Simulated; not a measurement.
# Band extrema and thermoelectric coefficients of SnO2

Wanted: the gap, valleys, effective masses and constant-relaxation-time transport of SnO2.

Main program and level: unnamed code; DFT PBEsol, scalar-relativistic, plane waves, PAW; PAW set soft_1.

## 1. The starting structure

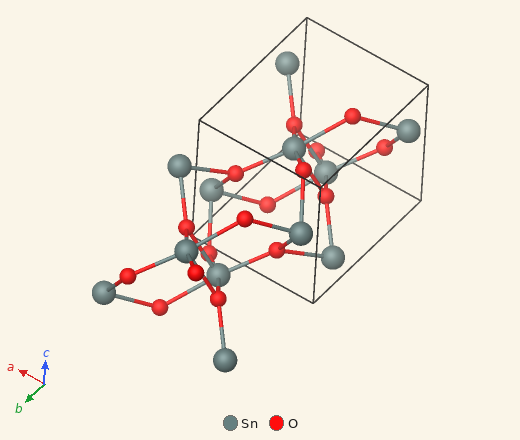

The cell as given, from a free direction (tin teal, oxygen red). 1×2×1 cells are drawn. Some periodic images of atoms are drawn too.

## 2. A first look on a coarse mesh

A cheap first run: it tells metal from semiconductor and sets the mesh and the occupations of what follows.

input.yaml

```yaml
crystal:
  lattice:
    - [4.73514617, 0.0, 0.0]
    - [0.0, 5.75091223, 0.0]
    - [0.0, 0.0, 5.24711425]
  atoms:
    - { symbol: Sn, position: [0.5, 0.66544775, 0.75] }
    - { symbol: Sn, position: [0.0, 0.83455225, 0.25] }
    - { symbol: Sn, position: [0.5, 0.33455225, 0.25] }
    - { symbol: Sn, position: [0.0, 0.16544775, 0.75] }
    - { symbol: O, position: [0.73030504, 0.60712347, 0.07860358] }
    - { symbol: O, position: [0.23030504, 0.89287653, 0.92139642] }
    - { symbol: O, position: [0.76969496, 0.89287653, 0.57860358] }
    - { symbol: O, position: [0.26969496, 0.60712347, 0.42139642] }
    - { symbol: O, position: [0.73030504, 0.39287653, 0.57860358] }
    - { symbol: O, position: [0.23030504, 0.10712347, 0.42139642] }
    - { symbol: O, position: [0.76969496, 0.10712347, 0.07860358] }
    - { symbol: O, position: [0.26969496, 0.39287653, 0.92139642] }
kpoints:
  mp_grid: { grid: [4, 4, 4] }
hamiltonian:
  xc: pbesol
  pseudopotentials: { kind: paw, paw: { folder: soft_1 }, xc_functional: pbe }
scf:
  occupations: { method: gaussian, width: 0.1 }
output:
  forces: true
  stress: true
  eigenvalues: true
basis:
  ecutwfc: 600.0
```

Run with:

```sh
$ dft run input.yaml --threads 4 --pin off --max-ram 16384MiB --backend cpu --events-out ev --progress --plain --runs-dir out
```

Numbers of over 12 decimals in the logs are rounded to 6 here.

The program printed:

```text
Engine: dft, aarch64-unknown-linux-gnu
Pseudopotentials: kind: paw
Pseudopotential: Sn, paw, valence charge 14, recommended cutoff 420 eV (normal), soft_1/Sn.paw
Pseudopotential: O, paw, valence charge 6, recommended cutoff 420 eV (normal), soft_1/O.paw
Functional definition: PBEsol
  exchange = pbesol_x
  correlation = pbesol_c
Crystal: 12 atoms, lattice volume = 142.886 Å³
Basis set: ecut = 600 eV, 4801 PW (Γ), exchange–correlation on 80×96×90 points (8 copies of the dense FFT grid, shifted against one another)
Bands: 64, of which v1, the nominal top of the filled ones, is band 52 counted from 1 (51 counted from 0)
Symmetry: 8 space group operations
Space group: Pbcn (ITA 60), of the structure as read, at distance tolerance 5.2e-5 Å
k-points: 27 of 64
Non-local potential: Sn, projectors of the file, l = 0: 2, l = 1: 2, l = 2: 2, l = 3: 1
Non-local potential: O, projectors of the file, l = 0: 2, l = 1: 2, l = 2: 1
PAW form: soft (Blöchl's): semilocal exchange-correlation on the pseudo side does not see the compensation charge
PAW frozen core: Sn, regenerated for the run's functional, and the local potential with it (the file was generated under x = pbe(κ = 0.804, μ = 0.219515), c = pbe(β = 0.066725))
PAW frozen core: O, regenerated for the run's functional, and the local potential with it (the file was generated under x = pbe(κ = 0.804, μ = 0.219515), c = pbe(β = 0.066725))
PAW one-centre angular grid: Sn, 590 points (default); XC on 64 Gauss nodes
PAW one-centre angular grid: O, 110 points (default); XC on 64 Gauss nodes
Initial density: superposition of atomic densities (chi_scale 0.1, normalization cell, long waves kept (reshape's long-wave potential 0.00 eV rms))
Initial wavefunctions: pseudopotential atomic-orbital guess
Functional: x = pbesol(κ = 0.804, μ = 0.123457), c = pbesol(β = 0.046)
SCF iter   1: F=—  HF=-28287.440134 eV  |F-HF|=—  |Δ(HF+E_count)|=         —  Δρ=6.97e-2  dr2=5.06e0  ethr=3.10e-3  ⟨swp⟩=5.9  Hψ=7425  notcnv=0  defer=36
preconditioner: auto → Resta (q_TF=auto, 2.588 Å⁻¹)  ε∞=3.5  [insulator: Δε(μ)=1.644 eV  Ē_g=19.860 eV  σ=0.100 eV  W_gap=1.00  n_scr=38 (ndim 8)  ℏωp=31.7 eV  f_vac=0.000  D(μ)=0.00/eV (n_scr^D=0)  ε∞_Penn≈3.5]
SCF iter   2: F=—  HF=-28286.560935 eV  |F-HF|=—  |Δ(HF+E_count)|=   8.79e-1  Δρ=3.59e-2  dr2=1.33e0  ethr=3.10e-3  ⟨swp⟩=3.0  Hψ=3516  notcnv=0  defer=210
SCF iter   3: F=—  HF=-28286.322111 eV  |F-HF|=—  |Δ(HF+E_count)|=   2.39e-1  Δρ=5.07e-3  dr2=3.02e-2  ethr=1.28e-3  ⟨swp⟩=3.0  Hψ=3006  notcnv=0  defer=210
SCF iter   4: F=—  HF=-28286.328061 eV  |F-HF|=—  |Δ(HF+E_count)|=   5.95e-3  Δρ=9.53e-4  dr2=9.15e-4  ethr=2.91e-5  ⟨swp⟩=2.4  Hψ=2955  notcnv=0  defer=102
automatic band count: iteration 4 solves 60 bands in place of 64: the levels show a gap, and the empty bands left out lie too high to hold charge; the band table lists the bands solved (type scf.n_extra_bands for more)
SCF iter   5: F=—  HF=-28286.329294 eV  |F-HF|=—  |Δ(HF+E_count)|=   1.23e-3  Δρ=1.65e-4  dr2=5.64e-5  ethr=8.80e-7  ⟨swp⟩=2.1  Hψ=2314  notcnv=0  defer=102
SCF iter   6: F=—  HF=-28286.329323 eV  |F-HF|=—  |Δ(HF+E_count)|=   2.90e-5  Δρ=5.32e-5  dr2=3.83e-6  ethr=5.42e-8  ⟨swp⟩=2.1  Hψ=2758  notcnv=0  defer=102
SCF iter   7: F=—  HF=-28286.329325 eV  |F-HF|=—  |Δ(HF+E_count)|=   2.15e-6  Δρ=1.22e-5  dr2=2.15e-7  ethr=3.68e-9  ⟨swp⟩=2.0  Hψ=2380  notcnv=0  defer=102
SCF iter   8: F=-28286.329325 eV  HF=-28286.329325 eV  |F-HF|=2.59e-9  |Δ(HF+E_count)|=   1.28e-7  Δρ=2.38e-6  dr2=6.34e-9  ethr=9.62e-11  ⟨swp⟩=12.7  Hψ=7738  notcnv=0
SCF 1 converged in 8 iterations: F = -28286.329325 eV  dr2 = 6.34e-9
  greatest PAW one-centre occupation: 0.996 electrons in one spin orbital (limit 2), on the Sn atom at site 2 (counted from 0), in its partial waves of l = 2
SCF converged after 8 iterations
Free energy (F): -28286.329325 eV
Harris-Foulkes:  -28286.329325 eV  (|F-HF|=2.59e-9)
Internal energy: -28286.329325 eV  (E = F + TS)
E sigma→0 (E₀):  -28286.329325 eV
Fermi energy:    9.776752 eV
--- Per-component energies (eV) ---
  E_band       = -229.958454
  E_kinetic    = 2030.342796
  E_local      = -6194.570177  (includes V_loc(G=0)·N_el)
  E_nonlocal   = 1012.594922
  E_hartree    = 2815.967598
  E_xc         = -1060.503556
  E_vxc        = -1044.095526  (∫ρ·V_xc dr)
  E_paw        = -18458.744437  (= ΣΔE_a)
  E_vpaw       = -1666.166357  (= ΣTr[D̂ρ^β])
  E_aug_tail   = 0.001711  (compensation charges beyond the density's cutoff)
  E_ewald      = -8432.839844
  E_core_change = 1.421661  (= ΣΔE_core)
  E_smearing   = -0.000000  (= −TS)
  E_closure    = -0.000000  (closes the sum)
  Σ components = -28286.329325   (vs F -28286.329325, Δ=0.00e0)
--- Forces (eV/Å), atoms counted from 1 ---
  atom   1  Sn     0.00000000    -0.01539726     0.00000000
  atom   2  Sn     0.00000000     0.01539726     0.00000000
  atom   3  Sn    -0.00000000     0.01539726     0.00000000
  atom   4  Sn     0.00000000    -0.01539726    -0.00000000
  atom   5  O     -0.01061822    -0.05321599    -0.02608620
  atom   6  O     -0.01061822     0.05321599     0.02608620
  atom   7  O      0.01061822     0.05321599    -0.02608620
  atom   8  O      0.01061822    -0.05321599     0.02608620
  atom   9  O     -0.01061822     0.05321599    -0.02608620
  atom  10  O     -0.01061822    -0.05321599     0.02608620
  atom  11  O      0.01061822    -0.05321599    -0.02608620
  atom  12  O      0.01061822     0.05321599     0.02608620
  max |Σ_I F_I| component: 2.08e-17 eV/Å
--- Stress (GPa, compression-positive) ---
        0.445212       0.000000       0.000000
        0.000000       0.530941       0.000000
        0.000000       0.000000       0.503463
  P = ⅓ Tr σ = 0.4932 GPa (4.932 kbar)
--- Band table (eV; the first three rows and the last of 27) ---
  k-point 0: bands = [... 48 lower, 8.5564, 8.9914, 9.0252, 9.1321, 10.4204, 15.2448, 15.3044, 15.8163, ... 4 higher]
  k-point 1: bands = [... 48 lower, 8.5660, 8.9835, 9.0052, 9.0282, 11.6882, 14.8698, 15.2223, 15.7320, ... 4 higher]
  k-point 2: bands = [... 48 lower, 8.9100, 8.9100, 8.9745, 8.9745, 13.5169, 13.5169, 15.2623, 15.2623, ... 4 higher]
  k-point 26: bands = [... 48 lower, 8.7851, 8.7851, 8.7851, 8.7851, 14.5000, 14.5000, 14.5000, 14.5000, ... 4 higher]
```

Run time: 6.5 s. Hardware: 4 threads of Arm Neoverse V1, shared host; peak memory 0.93 GiB; 25 s of CPU time.

A gap read on the k-mesh alone can miss the band edges.

Numbers from this step:

| Quantity | Value |
| --- | --- |
| free energy | -28286.3293 eV |
| pressure | 0.4932 GPa |
| energy per atom | -2357.1941 eV |
| volume per atom | 11.91 Å³/atom |
| VBM k | 0, 0, 0 |
| CBM k | 0, 0, 0 |
| gap on the ground-state mesh | 1.288 eV |
| direct gap on the ground-state mesh | 1.288 eV |

Force by atom:

```tsv
atom	x (eV/Å)	y (eV/Å)	z (eV/Å)	size
Sn1	0.0000	-0.0154	0.0000	0.0154
Sn2	0.0000	0.0154	0.0000	0.0154
Sn3	0.0000	0.0154	0.0000	0.0154
Sn4	0.0000	-0.0154	0.0000	0.0154
O5	-0.0106	-0.0532	-0.0261	0.0602
O6	-0.0106	0.0532	0.0261	0.0602
O7	0.0106	0.0532	-0.0261	0.0602
O8	0.0106	-0.0532	0.0261	0.0602
O9	-0.0106	0.0532	-0.0261	0.0602
O10	-0.0106	-0.0532	0.0261	0.0602
O11	0.0106	-0.0532	-0.0261	0.0602
O12	0.0106	0.0532	0.0261	0.0602
```

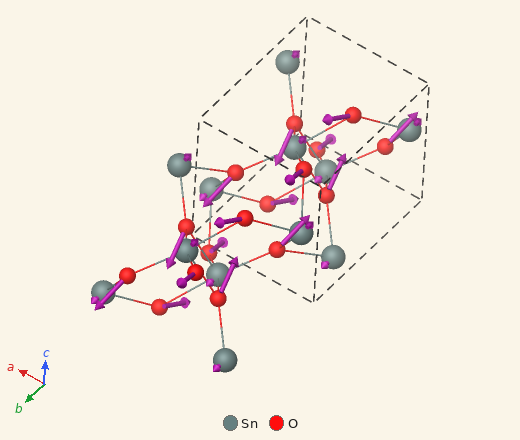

Force as arrows, the longest 0.0602 eV/Å. 1×2×1 cells are drawn. Some periodic images of atoms are drawn too.

The cell starts near rest (0.5 GPa), and the mesh shows a gap of 1.29 eV.

## 3. Relaxing the structure

Band edges move by tens of meV for each per cent of volume, so cell and ions are relaxed before anything is read from the bands.

Changes to input.yaml since step 2:

```diff
@@ -19,3 +19,3 @@
 kpoints:
-  mp_grid: { grid: [4, 4, 4] }
+  mp_grid: { grid: [6, 4, 4] }
 hamiltonian:
@@ -24,3 +24,3 @@
 scf:
-  occupations: { method: gaussian, width: 0.1 }
+  occupations: { method: gaussian, width: 0.02 }
 output:
@@ -29,3 +29,12 @@
   eigenvalues: true
+  write_density: true
+  write_potential: true
+  elf: true
+  volumetric_format: npy
 basis:
   ecutwfc: 600.0
+relax:
+  adjacent_minimum: "off"
+  f_tol: 0.005
+  max_steps: 80
+  cell: { stress_tol: 0.05 }
```

The program printed:

```text
[...]
Crystal: 12 atoms, lattice volume = 142.886 Å³
Basis set: ecut = 600 eV, 4801 PW (Γ), exchange–correlation on 80×96×90 points (8 copies of the dense FFT grid, shifted against one another)
Bands: 64, of which v1, the nominal top of the filled ones, is band 52 counted from 1 (51 counted from 0)
Symmetry: 8 space group operations
[...]
k-points: 36 of 96
[...]
SCF iter   1: F=—  HF=-28287.440958 eV  |F-HF|=—  |Δ(HF+E_count)|=         —  Δρ=6.98e-2  dr2=5.07e0  ethr=3.10e-3  ⟨swp⟩=6.2  Hψ=9641  notcnv=0  defer=6
[...]
SCF iter   8: F=-28286.330567 eV  HF=-28286.330567 eV  |F-HF|=1.28e-9  |Δ(HF+E_count)|=   1.00e-7  Δρ=2.53e-6  dr2=7.23e-9  ethr=9.62e-11  ⟨swp⟩=17.7  Hψ=19396  notcnv=0
SCF 1 converged in 8 iterations: F = -28286.330567 eV  dr2 = 7.23e-9
[...]
relax step   1: F+E_penalty+E_count = -28286.33056747 eV  Δ(F+E_penalty+E_count) = +0.000e0 eV  max|allowed force component| = 5.347e-2 eV/Å  Δτ_max = 0.0000 Å  P = +0.504 GPa  Ω = 142.886 Å³  (8 SCF iters, dr2 threshold 1.00e-7 eV, accepted)
Crystal: 12 atoms, lattice volume = 143.066 Å³
[...]
iter 1 solved again at ethr=1.03e-6 eV; its pass at ethr=3.10e-3 eV (dr2=1.07e-3 eV) is discarded
[...]
SCF iter   5: F=-28286.332657 eV  HF=-28286.332657 eV  |F-HF|=5.54e-8  |Δ(HF+E_count)|=   1.13e-7  Δρ=8.16e-6  dr2=7.24e-8  ethr=7.13e-10  ⟨swp⟩=13.5  Hψ=19759  notcnv=0
SCF 2 converged in 5 iterations: F = -28286.332657 eV  dr2 = 7.24e-8
relax step   2: F+E_penalty+E_count = -28286.33265659 eV  Δ(F+E_penalty+E_count) = -2.089e-3 eV  max|allowed force component| = 1.039e-2 eV/Å  Δτ_max = 0.0077 Å  P = +0.085 GPa  Ω = 143.066 Å³  energy of the carried Pulay correction = -2.034e-5 eV  (5 SCF iters, dr2 threshold 7.42e-7 eV, accepted)
Crystal: 12 atoms, lattice volume = 143.127 Å³
Basis set: ecut = 600 eV, 4817 PW (Γ), exchange–correlation on 80×96×90 points (8 copies of the dense FFT grid, shifted against one another)
[...]
SCF iter   5: F=-28286.332904 eV  HF=-28286.332904 eV  |F-HF|=6.12e-9  |Δ(HF+E_count)|=   1.04e-7  Δρ=2.88e-6  dr2=6.96e-9  ethr=1.57e-10  ⟨swp⟩=12.9  Hψ=17705  notcnv=0
SCF 3 converged in 5 iterations: F = -28286.332904 eV  dr2 = 6.96e-9
[...]
relax step   3: F+E_penalty+E_count = -28286.33290376 eV  Δ(F+E_penalty+E_count) = -2.472e-4 eV  max|allowed force component| = 6.823e-3 eV/Å  Δτ_max = 0.0031 Å  P = -0.054 GPa  Ω = 143.127 Å³  energy of the carried Pulay correction = -2.721e-5 eV  (5 SCF iters, dr2 threshold 1.63e-7 eV, accepted)
[...]
relax step   4: F+E_penalty+E_count = -28286.33293656 eV  Δ(F+E_penalty+E_count) = -3.281e-5 eV  max|allowed force component| = 2.566e-3 eV/Å  Δτ_max = 0.0005 Å  P = -0.005 GPa  Ω = 143.097 Å³  energy of the carried Pulay correction = -2.388e-5 eV  (5 SCF iters, dr2 threshold 2.09e-8 eV, accepted)
[...]
SCF iter   1: F=—  HF=-28286.332968 eV  |F-HF|=—  |Δ(HF+E_count)|=         —  Δρ=2.20e-5  dr2=1.13e-8  ethr=5.64e-8  ⟨swp⟩=4.0  Hψ=17309  notcnv=0
eigensolver tolerance schedule: the retry pair's looser diagonalisation over-reported the residual by 5197.07 of it (diagonalisation noise at 0.10 of the residual, at the tolerance the schedule requests for it); recorded, not acted on — ethr = c·dr2/N_el stays at c = 1.0e-1
SCF iter   2: F=—  HF=-28286.332959 eV  |F-HF|=—  |Δ(HF+E_count)|=   8.83e-6  Δρ=1.11e-5  dr2=3.85e-9  ethr=1.08e-11  ⟨swp⟩=3.3  Hψ=5276  notcnv=0
[...]
SCF iter   4: F=-28286.332961 eV  HF=-28286.332961 eV  |F-HF|=7.28e-12  |Δ(HF+E_count)|=   7.71e-8  Δρ=2.09e-7  dr2=4.36e-11  ethr=1.00e-12  ⟨swp⟩=6.4  Hψ=12949  notcnv=0
SCF 5 converged in 4 iterations: F = -28286.332961 eV  dr2 = 4.36e-11
relax step   5: F+E_penalty+E_count = -28286.33296077 eV  Δ(F+E_penalty+E_count) = -2.420e-5 eV  max|allowed force component| = 2.556e-3 eV/Å  Δτ_max = 0.0000 Å  P = -0.005 GPa  Ω = 143.097 Å³  stress off target by 1.85e-2 GPa  SCF on the basis re-selected at this cell (its energy is not comparable with the rows above)  (4 SCF iters)
basis re-selected at this cell: Δ(F+E_penalty+E_count) = -2.420e-5 eV, ΔP = +0.000 GPa vs the last step (what re-selecting the basis moved, of the pressure what is left beyond the Pulay correction that the steps carried, after the strain that the cell walked since its last selection, with what the two solves' SCF thresholds leave and, on support functions, any second-order correction that the steps lacked; it is no m [...]
SCF converged after 4 iterations
Free energy (F): -28286.332961 eV
[...]
Internal energy: -28286.332961 eV  (E = F + TS)
E sigma→0 (E₀):  -28286.332961 eV
Fermi energy:    9.748805 eV
[...]
--- Forces (eV/Å), atoms counted from 1 ---
  atom   1  Sn     0.00000000     0.00255600     0.00000000
  atom   2  Sn     0.00000000    -0.00255600    -0.00000000
  atom   3  Sn     0.00000000    -0.00255600     0.00000000
  atom   4  Sn     0.00000000     0.00255600     0.00000000
  atom   5  O     -0.00027096     0.00141436    -0.00150806
  atom   6  O     -0.00027096    -0.00141436     0.00150806
  atom   7  O      0.00027096    -0.00141436    -0.00150806
  atom   8  O      0.00027096     0.00141436     0.00150806
  atom   9  O     -0.00027096    -0.00141436    -0.00150806
  atom  10  O     -0.00027096     0.00141436     0.00150806
  atom  11  O      0.00027096     0.00141436    -0.00150806
  atom  12  O      0.00027096    -0.00141436     0.00150806
  max |Σ_I F_I| component: 1.95e-18 eV/Å
--- Stress (GPa, compression-positive) ---
       -0.002368       0.000000       0.000000
        0.000000       0.005104       0.000000
        0.000000       0.000000      -0.018500
  P = ⅓ Tr σ = -0.0053 GPa (-0.053 kbar)
--- Band table (eV; the first three rows and the last of 36) ---
  k-point 0: bands = [... 48 lower, 8.5416, 8.9602, 9.0082, 9.1169, 10.3806, 15.1931, 15.2543, 15.7874, ... 8 higher]
  k-point 1: bands = [... 48 lower, 8.5526, 8.9559, 8.9868, 9.0110, 11.6476, 14.8163, 15.1718, 15.6439, ... 8 higher]
  k-point 2: bands = [... 48 lower, 8.8872, 8.8872, 8.9521, 8.9521, 13.4678, 13.4678, 15.2004, 15.2004, ... 8 higher]
  k-point 35: bands = [... 48 lower, 8.7634, 8.7634, 8.7634, 8.7634, 14.4470, 14.4470, 14.4470, 14.4470, ... 8 higher]
--- Relaxed structure (4 steps of the walk, 4 accepted, 1 SCFs on fresh bases) ---
  F+E_penalty+E_count = -28286.33296077 eV   max|allowed force component| = 2.556e-3 eV/Å   (the final SCF, on the basis selected at the relaxed cell)
  cell:  # Å, volume = 143.0974 Å³
    - [4.742141, 0.0, 0.0]
    - [0.0, 5.749985, 0.0]
    - [0.0, 0.0, 5.247960]
  atoms:
    - { symbol: Sn, position: [0.5, 0.666371, 0.750000] }
    - { symbol: Sn, position: [0, 0.833629, 0.25] }
    - { symbol: Sn, position: [0.5, 0.333629, 0.25] }
    - { symbol: Sn, position: [0, 0.166371, 0.750000] }
    - { symbol: O, position: [0.730876, 0.605567, 0.077749] }
    - { symbol: O, position: [0.230876, 0.894433, 0.922251] }
    - { symbol: O, position: [0.769124, 0.894433, 0.577749] }
    - { symbol: O, position: [0.269124, 0.605567, 0.422251] }
    - { symbol: O, position: [0.730876, 0.394433, 0.577749] }
    - { symbol: O, position: [0.230876, 0.105567, 0.422251] }
    - { symbol: O, position: [0.769124, 0.105567, 0.077749] }
    - { symbol: O, position: [0.269124, 0.394433, 0.922251] }
```

Run time: 48 s. Hardware: 4 threads; peak memory 1 GiB.

Step by step:

```tsv
step	energy less that of the first step (eV)	largest force component (eV/Å)	pressure (GPa)	volume (Å³)
1	0.0000	0.0535	0.50	142.89
2	-0.0021	0.0104	0.08	143.07
3	-0.0023	0.0068	-0.05	143.13
4	-0.0024	0.0026	-0.01	143.10
5*	-0.0024	0.0026	-0.01	143.10
```

Relaxation steps marked * repeat the geometry before them on a plane-wave basis chosen anew for their cell, so energy and pressure can jump there.

The run keeps the 8 symmetry operations that it works with, so distortions that break them were not tested.

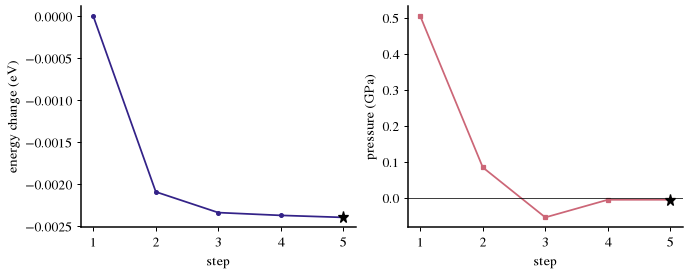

Energy and pressure along the relaxation. Stars mark steps on a basis chosen anew.

```tsv
conventional cell, symmetrised	before	after	change
a (Å)	4.735	4.742	+0.1 %
b (Å)	5.751	5.750	-0.0 %
c (Å)	5.247	5.248	+0.0 %
volume (Å³/atom)	11.91	11.92	+0.1 %
```

The atoms that moved most (Å, as changes of fractional coordinates times the final cell):

```tsv
atom	dx	dy	dz	length
O5	0.003	-0.009	-0.004	0.010
O8	-0.003	-0.009	0.004	0.010
O12	-0.003	0.009	0.004	0.010
O9	0.003	0.009	-0.004	0.010
O6	0.003	0.009	0.004	0.010
O11	-0.003	-0.009	-0.004	0.010
O7	-0.003	0.009	-0.004	0.010
O10	0.003	-0.009	0.004	0.010
```

Numbers from this step:

```
free energy                         : -28286.3330 eV
pressure                            : -0.005254 GPa
energy per atom                     : -2357.1944 eV
volume per atom                     : 11.92 Å³/atom
gap on the ground-state mesh        : 1.264 eV
direct gap on the ground-state mesh : 1.264 eV
```

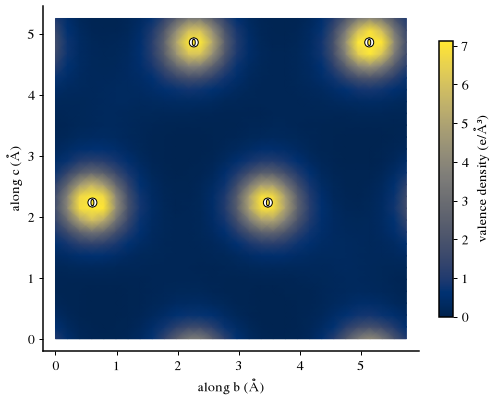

Valence density in the bc plane at fractional x = 0.231, with atoms of O within 0.2 Å of it. It is the smooth field of the valence electrons, not physical close to the nuclei.

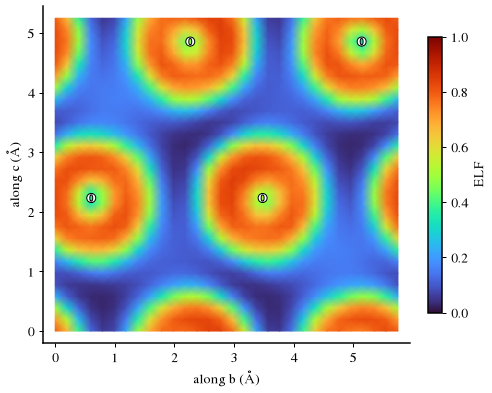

ELF in the bc plane at fractional x = 0.231, with atoms of O within 0.2 Å of it. It is the smooth field of the valence electrons, not physical close to the nuclei.

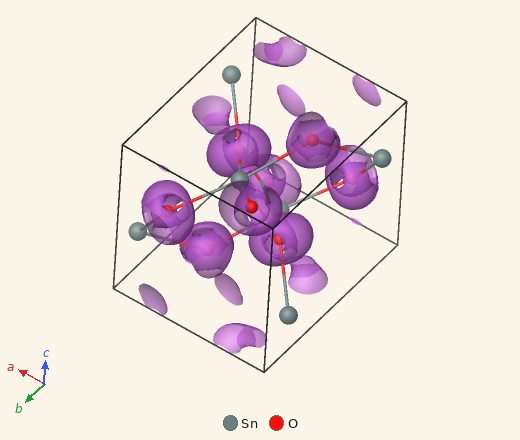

Surface of ELF = 0.79.

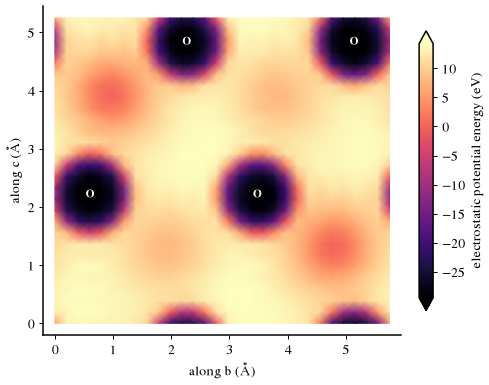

Electrostatic potential energy in the bc plane at fractional x = 0.231, with atoms of O within 0.2 Å of it. With pseudopotentials it is smooth inside the atoms' cores, unlike the true potential.

The cell grew by 0.1 % in volume. First to last step the energy falls by 0.002 eV, across changes of basis; the largest move, 0.010 Å, is that of O5 and 7 other atoms alike.

[end of part 1 of 3]

[Launcher and loader lines and one remark on files are left out of these logs.]

[Logs are printed without paths, hosts, clocks, repeated set-up lines and the standing remarks that a program may print on its own settings, such as how far it seeks lower states.]

[Hosts, paths, dates, database ids (printed as entryN), source tags and the programs' standing remarks are cut or masked in the printed files.]
